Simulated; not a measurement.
**In2S3 (Imm2): the gap up the ladder of methods**

Aim: the gap of In2S3 (Imm2) at several levels of theory on one structure, with the time that each takes.

Program: an electronic-structure code. Level of theory: density functionals, hybrids and G0W0, plane waves, PAW. Results are calculated unless marked as measured.

## Step 1: Starting point

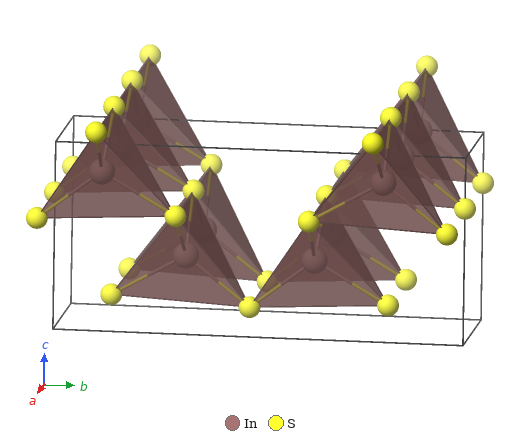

The starting structure, seen slightly off an axis (indium brown, sulfur yellow). 2×1×1 cells are drawn. This picture shows the conventional cell, with its axes. Some periodic images of atoms are drawn too.

The cell and positions are those that the Materials Project relaxed with its own functionals (PBE, PBE+U or r2SCAN), kept fixed.

The logs state that the PAW files were generated under PBE.

## Step 2: LDA on the 8×8×8 mesh

Levels along a band path and on the mesh show where this functional puts the band edges.

This step: DFT, LDA, plane waves, PAW; PAW set soft_1.

input.yaml reads:

```yaml
crystal:
  lattice:
    - [-1.984383, 6.04316297, 2.79250246]
    - [1.984383, -6.04316297, 2.79250246]
    - [1.984383, 6.04316297, -2.79250246]
  atoms:
    - { symbol: In, position: [0.8347406, 0.99162093, 0.84311967] }
    - { symbol: In, position: [0.14850126, 0.99162093, 0.15688033] }
    - { symbol: S, position: [0.10597994, 0.76854349, 0.33743646] }
    - { symbol: S, position: [0.43110704, 0.76854349, 0.66256354] }
    - { symbol: S, position: [0.72967216, 0.72967216, 0.0] }
kpoints:
  mp_grid: { grid: [8, 8, 8] }
  band_path:
    path:
      - [[0.0, 0.0, 0.0], [0.5, -0.5, 0.5], [0.27695643, -0.27695643, 0.72304357]]
      - [[-0.27695643, 0.27695643, 0.27695643], [0.0, 0.0, 0.0], [0.30338245, 0.30338245, -0.30338245]]
      - [[0.69661755, -0.30338245, 0.30338245], [0.5, -0.5, 0.5]]
      - [[0.0, 0.0, 0.0], [0.0, 0.5, 0.0], [0.25, 0.25, 0.25], [0.5, 0.0, 0.0], [0.0, 0.0, 0.0], [0.0, 0.0, 0.5], [0.25, 0.25, 0.25]]
    npoints: 10
hamiltonian:
  xc: lda
  pseudopotentials: { kind: paw, paw: { folder: soft_1 }, xc_functional: pbe }
scf:
  occupations: { method: fermi_dirac, width: 0.02 }
  n_extra_bands: 5
output:
  eigenvalues: true
  write_density: true
  write_potential: true
  elf: true
  volumetric_format: npy
```

Started as:

```sh
$ dft run input.yaml --threads 2 --pin off --max-ram 73728MiB --backend cuda --events-out ev --progress --plain --runs-dir out --devices 1 --max-vram 13GiB
```

Numbers of over 12 decimals in the logs are rounded to 6 here.

Output:

```text
basis.fft_grid_basis auto: the FFT boxes are laid along the combinations [[1, 1, 0], [0, 1, 0], [0, 1, 1]] of the cell's own vectors, 5.585, 6.947 and 3.969 Å long. The dense box has 40×48×27 points. Along the cell's own vectors, as sized, it would have 48×48×48, 2.13 times as many. Of the 4 symmetry operations that the crystal satisfies within crystal.symmetry.tolerance (time reversal apart; of a slab, those that ke [...]
scf.n_extra_bands = 5 over 22 filled bands (N_el = 44.0): the run solves 27 bands
GPUs: using 1 of 1 available (devices: 1).
Engine: dft, x86_64-unknown-linux-gnu
Pseudopotentials: kind: paw
Pseudopotential: In, paw, valence charge 13, recommended cutoff 420 eV (normal), soft_1/In.paw
Pseudopotential: S, paw, valence charge 6, recommended cutoff 420 eV (normal), soft_1/S.paw
Functional definition: SPW92
  exchange = slater_x
  correlation = pw_c
device memory: the entry about to start is reckoned to put 2.0 GiB on a device that reports 72.0 GiB free (of which the cap on the GPU budget leaves the run 13.0 GiB)
GPU FFT provider: cuFFT
GPU libraries: cuBLAS 13.8.2, cuFFT 12.4.0, cuSOLVER 12.3.4
Crystal: 5 atoms, lattice volume = 133.950 Å³
Basis set: ecut = 420 eV, 2627 PW (Γ), FFT grids on a1+a2, a2, a2+a3
Bands: 27, of which v1, the nominal top of the filled ones, is band 22 counted from 1 (21 counted from 0)
Symmetry: 4 space group operations
Space group: Imm2 (ITA 44), of the structure as read, at distance tolerance 5.1e-5 Å
k-points: 95 of 512 (time reversal used)
Non-local potential: In, projectors of the file, l = 0: 2, l = 1: 2, l = 2: 2, l = 3: 1
Non-local potential: S, projectors of the file, l = 0: 2, l = 1: 2, l = 2: 1
PAW form: soft (Blöchl's): semilocal exchange-correlation on the pseudo side does not see the compensation charge
PAW frozen core: In, regenerated for the run's functional, and the local potential with it (the file was generated under x = pbe(κ = 0.804, μ = 0.219515), c = pbe(β = 0.066725))
PAW frozen core: S, regenerated for the run's functional, and the local potential with it (the file was generated under x = pbe(κ = 0.804, μ = 0.219515), c = pbe(β = 0.066725))
PAW one-centre angular grid: In, 590 points (default); XC on 64 Gauss nodes
PAW one-centre angular grid: S, 110 points (default); XC on 64 Gauss nodes
Initial density: superposition of atomic densities (chi_scale 0.1, normalization cell, long waves kept (reshape's long-wave potential 0.05 eV rms))
Initial wavefunctions: pseudopotential atomic-orbital guess
GPU buffer pool allocated for 51840 grid points (all kernels)
GPU transforms: local potential and band sums: pruned to the plane-wave sphere, on 40×48×27
Functional: x = slater, c = lda
SCF iter   1: F=—  HF=-13525.877394 eV  |F-HF|=—  |Δ(HF+E_count)|=         —  Δρ=2.79e-2  dr2=1.13e0  ethr=3.10e-3  ⟨swp⟩=7.9  Hψ=13417  notcnv=0
preconditioner: auto → Resta (q_TF=auto, 2.266 Å⁻¹)  ε∞=3.6  [insulator: Δε(μ)=1.061 eV  Ē_g=13.120 eV  σ=0.020 eV  W_gap=1.00  n_scr=34 (ndim 8)  ℏωp=21.3 eV  f_vac=0.000  D(μ)=0.00/eV (n_scr^D=0)  ε∞_Penn≈3.6]
SCF iter   2: F=—  HF=-13525.582074 eV  |F-HF|=—  |Δ(HF+E_count)|=   2.95e-1  Δρ=1.46e-2  dr2=2.97e-1  ethr=2.56e-3  ⟨swp⟩=2.0  Hψ=3617  notcnv=0  defer=65
SCF iter   3: F=—  HF=-13525.492388 eV  |F-HF|=—  |Δ(HF+E_count)|=   8.97e-2  Δρ=2.64e-3  dr2=1.78e-2  ethr=6.74e-4  ⟨swp⟩=2.5  Hψ=3776  notcnv=0  defer=94
SCF iter   4: F=—  HF=-13525.489562 eV  |F-HF|=—  |Δ(HF+E_count)|=   2.83e-3  Δρ=9.69e-4  dr2=1.84e-3  ethr=4.05e-5  ⟨swp⟩=2.9  Hψ=3991  notcnv=0  defer=94
SCF iter   5: F=—  HF=-13525.489805 eV  |F-HF|=—  |Δ(HF+E_count)|=   2.43e-4  Δρ=3.85e-4  dr2=3.01e-4  ethr=4.18e-6  ⟨swp⟩=3.0  Hψ=4618  notcnv=0  defer=94
SCF iter   6: F=—  HF=-13525.489683 eV  |F-HF|=—  |Δ(HF+E_count)|=   1.22e-4  Δρ=1.06e-4  dr2=2.41e-5  ethr=6.84e-7  ⟨swp⟩=2.3  Hψ=3713  notcnv=0  defer=94
SCF iter   7: F=—  HF=-13525.489797 eV  |F-HF|=—  |Δ(HF+E_count)|=   1.14e-4  Δρ=3.13e-5  dr2=1.76e-6  ethr=5.49e-8  ⟨swp⟩=2.0  Hψ=3539  notcnv=0  defer=94
SCF iter   8: F=—  HF=-13525.489797 eV  |F-HF|=—  |Δ(HF+E_count)|=   2.33e-7  Δρ=9.77e-6  dr2=2.20e-7  ethr=3.99e-9  ⟨swp⟩=2.0  Hψ=4535  notcnv=0  defer=94
SCF iter   9: F=-13525.489797 eV  HF=-13525.489797 eV  |F-HF|=1.72e-8  |Δ(HF+E_count)|=   1.76e-8  Δρ=3.72e-6  dr2=2.85e-8  ethr=2.27e-10  ⟨swp⟩=10.6  Hψ=8691  notcnv=0
SCF 1 converged in 9 iterations: F = -13525.489797 eV  dr2 = 2.85e-8
[...]
device memory: the entry about to start is reckoned to put 1.3 GiB on a device that reports 69.1 GiB free (of which the cap on the GPU budget leaves the run 13.0 GiB)
NSCF: frozen V_eff on 114 k-points
SCF converged after 9 iterations
Free energy (F): -13525.489797 eV
Harris-Foulkes:  -13525.489797 eV  (|F-HF|=1.72e-8)
Internal energy: -13525.489797 eV  (E = F + TS)
E sigma→0 (E₀):  -13525.489797 eV
Fermi energy:    5.356485 eV
--- Per-component energies (eV) ---
  E_band       = -189.120202
  E_kinetic    = 754.019554
  E_local      = -3281.623169  (includes V_loc(G=0)·N_el)
  E_nonlocal   = 768.662791
  E_hartree    = 1293.488036
  E_xc         = -544.879623
  E_vxc        = -425.307220  (∫ρ·V_xc dr)
  E_paw        = -9872.056650  (= ΣΔE_a)
  E_vpaw       = -591.847394  (= ΣTr[D̂ρ^β])
  E_aug_tail   = 0.000160  (compensation charges beyond the density's cutoff)
  E_ewald      = -2644.129559
  E_core_change = 1.028662  (= ΣΔE_core)
  E_smearing   = -0.000000  (= −TS)
  E_closure    = -0.000000  (closes the sum)
  Σ components = -13525.489797   (vs F -13525.489797, Δ=0.00e0)
--- Band table (eV; the first three rows and the last of 95) ---
  k-point 0: bands = [... 18 lower, 3.1892, 4.1632, 4.2477, 4.9619, 5.6521, 7.7774, 9.1356, 9.4170, ... 1 higher]
  k-point 1: bands = [... 18 lower, 2.8115, 4.0514, 4.0814, 4.5614, 6.3098, 8.2796, 9.1723, 9.4787, ... 1 higher]
  k-point 2: bands = [... 18 lower, 2.5415, 3.6230, 3.7324, 4.1201, 7.1467, 8.5007, 8.7570, 9.1598, ... 1 higher]
  k-point 94: bands = [... 18 lower, 3.2241, 3.2309, 3.4044, 5.0318, 6.9458, 7.2828, 7.3436, 9.4700, ... 1 higher]
```

Wall time 13 s (1 × NVIDIA H100 80GB HBM3 (shared by 6 runs) with 2 threads of AMD EPYC 7R13 (Zen 3), shared host); peak memory 1 GiB.

The column dr2 measures how far the density is from self-consistency, as an energy; F and HF (Harris–Foulkes) agree once it is small.

This step gave:

- filled bands: 22
- gap: 0.6203 eV
- valence top at: X
- conduction bottom at: Γ
- least direct gap: 0.6902 eV

Over mesh and path the gap is 0.620 eV, from k = (0.500, -0.500, 0.500) to k = Γ. The least direct gap found is 0.690 eV, at k = Γ.

## Step 3: LDA+SOC on the 8×8×8 mesh

This run has two-component orbitals with spin-orbit coupling.

This step: DFT, LDA with spin-orbit coupling, plane waves, PAW; PAW set soft_1.

input.yaml reads:

```yaml
crystal:
  lattice:
    - [-1.984383, 6.04316297, 2.79250246]
    - [1.984383, -6.04316297, 2.79250246]
    - [1.984383, 6.04316297, -2.79250246]
  atoms:
    - { symbol: In, position: [0.8347406, 0.99162093, 0.84311967] }
    - { symbol: In, position: [0.14850126, 0.99162093, 0.15688033] }
    - { symbol: S, position: [0.10597994, 0.76854349, 0.33743646] }
    - { symbol: S, position: [0.43110704, 0.76854349, 0.66256354] }
    - { symbol: S, position: [0.72967216, 0.72967216, 0.0] }
kpoints:
  mp_grid: { grid: [8, 8, 8] }
  band_path:
    path:
      - [0.0, 0.0, 0.0]
      - [0.5, -0.5, 0.5]
      - [0.27695643, -0.27695643, 0.72304357]
      - [-0.27695643, 0.27695643, 0.27695643]
      - [0.30338245, 0.30338245, -0.30338245]
      - [0.69661755, -0.30338245, 0.30338245]
      - [0.0, 0.5, 0.0]
      - [0.25, 0.25, 0.25]
    npoints: 1
hamiltonian:
  xc: lda
  pseudopotentials: { kind: paw_fr, paw: { folder: soft_1 }, xc_functional: pbe }
scf:
  occupations: { method: fermi_dirac, width: 0.02 }
  n_extra_bands: 10
magnetization:
  noncollinear: true
  spin_orbit: true
output:
  eigenvalues: true
```

Output:

```text
[...]
GPUs: using 1 of 1 available (devices: 1).
[...]
non-collinear run that drives no moment, with spin-orbit: no starting moment large enough to seed its density (crystal.atoms[].spin), no starting occupations that ask for one, no magnetisation constraint and no magnetic field, so the semilocal B_xc is pinned to zero
[...]
GPU FFT provider: cuFFT
GPU libraries: cuBLAS 13.8.2, cuFFT 12.4.0, cuSOLVER 12.3.4
Crystal: 5 atoms, lattice volume = 133.950 Å³
Basis set: ecut = 420 eV, 2627 PW (Γ), FFT grids on a1+a2, a2+a3, a3
Bands: 54, of which v1, the nominal top of the filled ones, is band 44 counted from 1 (43 counted from 0)
Symmetry: 4 space group operations + 4 with time reversal
[...]
k-points: 95 of 512 (time reversal used)
Projection manifold: j_resolved (fully-relativistic pseudo-atomic orbitals)
[...]
Absolute magnetization: 0.0000 μB (∫|m|)
  site 0: m = (+0.0000, +0.0000, +0.0000) μB, |m| = 0.0000 μB  (R = 0.99 Å)
  site 1: m = (+0.0000, +0.0000, +0.0000) μB, |m| = 0.0000 μB  (R = 0.99 Å)
  site 2: m = (+0.0000, +0.0000, +0.0000) μB, |m| = 0.0000 μB  (R = 1.04 Å)
  site 3: m = (+0.0000, +0.0000, +0.0000) μB, |m| = 0.0000 μB  (R = 1.04 Å)
  site 4: m = (+0.0000, +0.0000, +0.0000) μB, |m| = 0.0000 μB  (R = 0.99 Å)
Free energy (F): -13529.184218 eV
[...]
Internal energy: -13529.184218 eV  (E = F + TS)
E sigma→0 (E₀):  -13529.184218 eV
Fermi energy:    5.355829 eV
[...]
--- Band table (eV; the first three rows and the last of 95) ---
  k-point 0: bands = [... 40 lower, 4.2537, 4.2537, 4.9606, 4.9606, 5.6524, 5.6524, 7.7745, 7.7745, ... 6 higher]
  k-point 1: bands = [... 40 lower, 4.0898, 4.0972, 4.5590, 4.5607, 6.3081, 6.3124, 8.2740, 8.2803, ... 6 higher]
  k-point 2: bands = [... 40 lower, 3.7159, 3.7493, 4.1124, 4.1252, 7.1465, 7.1476, 8.4831, 8.5170, ... 6 higher]
  k-point 94: bands = [... 40 lower, 3.4118, 3.4118, 5.0302, 5.0302, 6.9399, 6.9399, 7.2786, 7.2786, ... 6 higher]
[key lines of the parts left out:]
SCF converged after 9 iterations
Magnetization: |M| = 0.0000 μB,  M = (+0.0000, +0.0000, +0.0000) μB
```

Elapsed: 21 s, on 1 × NVIDIA H100 80GB HBM3 (shared by 6 runs) with 2 threads; peak memory 1 GiB; 31 s of CPU time.

Numbers from this step:

* gap: 0.6222 eV
* valence top at: X
* conduction bottom at: Γ
* least direct gap: 0.6917 eV

Over mesh and listed points the gap is 0.622 eV, from k = (0.500, -0.500, 0.500) to k = Γ. The least direct gap found is 0.692 eV, at k = Γ. LDA+SOC against LDA: 0.622 − 0.620 = +0.002 eV, with the same mesh, set of files (read in its fully relativistic form for the spin-orbit run) and cutoff, and both edges at the same k points. The spin-orbit run sees mesh and listed points alone, so its gap is an upper bound: the coupling can move an edge off these points, the more so as this crystal has no centre of inversion, and the change over the zone, its sign included where it is small, is not known.

## Step 4: HSE06 on the 4×4×4 mesh

HSE06 mixes in a quarter of exact exchange at short range.

This step: DFT, HSE06, plane waves, PAW; PAW set soft_1.

Edit input.yaml of step 3 so:

```diff
@@ -12,3 +12,3 @@
 kpoints:
-  mp_grid: { grid: [8, 8, 8] }
+  mp_grid: { grid: [4, 4, 4] }
   band_path:
@@ -25,10 +25,7 @@
 hamiltonian:
-  xc: lda
-  pseudopotentials: { kind: paw_fr, paw: { folder: soft_1 }, xc_functional: pbe }
+  xc: hse06
+  pseudopotentials: { kind: paw, paw: { folder: soft_1 } }
 scf:
-  occupations: { method: fermi_dirac, width: 0.02 }
-  n_extra_bands: 10
-magnetization:
-  noncollinear: true
-  spin_orbit: true
+  occupations: { method: fixed }
+  n_extra_bands: 5
 output:
```

Output:

```text
[...]
GPUs: using 1 of 1 available (devices: 1).
[...]
davidson cushion auto → on  (no smearing: the cushion is to keep the highest requested band from converging to the state above it; pin scf.eigensolver.cushion to override)
[...]
GPU FFT provider: cuFFT
GPU libraries: cuBLAS 13.8.2, cuFFT 12.4.0, cuSOLVER 12.3.4
Crystal: 5 atoms, lattice volume = 133.950 Å³
Basis set: ecut = 420 eV, 2627 PW (Γ), FFT grids on a1+a2, a2+a3, a3
[...]
E sigma→0 (E₀):  -13914.343451 eV
Fermi energy:    4.599483 eV
[...]
--- Band table (eV; the first three rows and the last of 18) ---
  k-point 0: bands = [... 18 lower, 2.7487, 3.7676, 3.8846, 4.5361, 6.4551, 8.6255, 9.9929, 10.3490, ... 1 higher]
  k-point 1: bands = [... 18 lower, 2.0775, 3.2334, 3.3228, 3.6863, 7.9719, 9.4701, 9.5570, 9.9585, ... 1 higher]
  k-point 2: bands = [... 18 lower, 2.5061, 2.5363, 2.7199, 3.1412, 8.2709, 8.4284, 8.9747, 9.5385, ... 1 higher]
  k-point 17: bands = [... 18 lower, 2.8059, 2.8521, 2.9937, 4.5995, 7.7857, 8.0420, 8.1997, 10.3331, ... 1 higher]
[key lines of the parts left out:]
Free energy (F): -13914.343451 eV
```

It took 37 s on 1 × NVIDIA H100 80GB HBM3 (shared by 6 runs) with 2 threads; peak memory 1.7 GiB.

Numbers from this step:

| Item | Value |
| --- | --- |
| gap | 1.856 eV |
| valence top at | X |
| conduction bottom at | Γ |
| least direct gap | 1.919 eV |
| exact-exchange fraction | 0.25 |

Over mesh and listed points the gap is 1.856 eV, from k = (0.500, -0.500, 0.500) to k = Γ. The least direct gap found is 1.919 eV, at k = Γ. HSE06 against LDA: 1.856 − 0.620 = +1.236 eV. The runs also differ in mesh (8×8×8 and 4×4×4), so how much of this comes from the functional alone is not known.

(Part 1 of 2 ends here.)

[Paths, hosts, dates, memory and timing lines, banners, echoed tables and standing remarks are left out of the program output.]

[Logs are printed without paths, hosts, clocks, repeated set-up lines and the standing remarks that a program may print on its own settings, such as how far it seeks lower states.]

[Runs of the session that timed out or met a known fault of the program may be left out.]

[Cells called generated may have been cut or substituted from an entry of the Crystallography Open Database or the Materials Project.]

[Hosts, paths, dates, database ids (printed as entryN), source tags and the programs' standing remarks are cut or masked in the printed files.]

[Where an RPA ε∞ is given, it is that of the G0W0 mesh and is not shown converged in it. Names of k-points follow the symmetry that the program found, which can be lower than the space group named. Band edges on a path are those of the sampled points; other points can move an edge, and change direct to indirect where valleys lie close.]

[Hybrid gaps are those of their k-mesh and are not shown converged in it.]
